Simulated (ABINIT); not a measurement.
# Atomic motion in the optical modes of H₂

H₂, tetragonal, space group I4/mmm (No. 139). Drawn are two of the zone-centre modes. The arrows give direction and relative size of each atom's displacement. Modes computed with LDA in ABINIT (a plane-wave cutoff of 844 eV and 12 × 12 × 12 k-points), at the computed lattice constants.

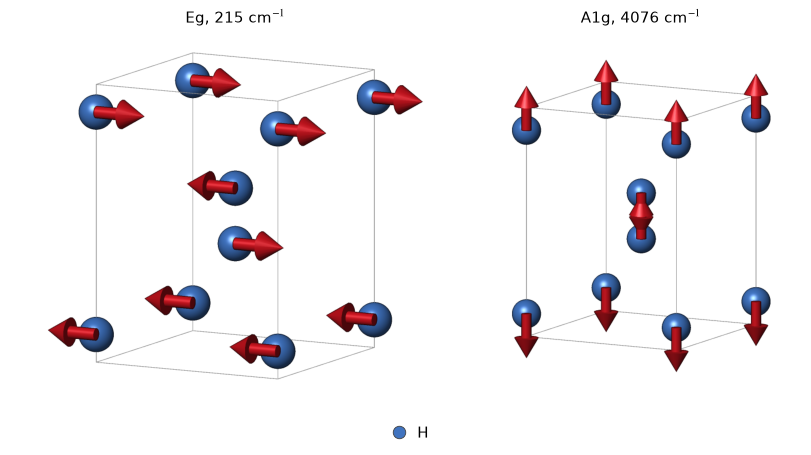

- The Eg mode at 215 cm⁻¹ is twofold, so the motion can also point elsewhere.
- The A1g mode at 4076 cm⁻¹.

Whether H₂ takes this structure at room conditions isn't tested here.

Wall times in the study that this comes from, which may hold more runs than are used here (ABINIT, LDA, H, 2 atoms, k-mesh 12×12×12, cutoff 31 Ha), on shared hosts:

| run | hardware | wall time |
| --- | --- | --- |
| single point | 2 MPI ranks of Arm Neoverse N1 | 5.4 s |
| zone-centre linear response | 2 MPI ranks of Arm Neoverse N1 | 74 s |
| zone-centre analysis | 1 thread of Arm Neoverse N1 | 0.58 s |

Each time is that of one step. Some steps read the files of earlier runs, which need not all be listed here.
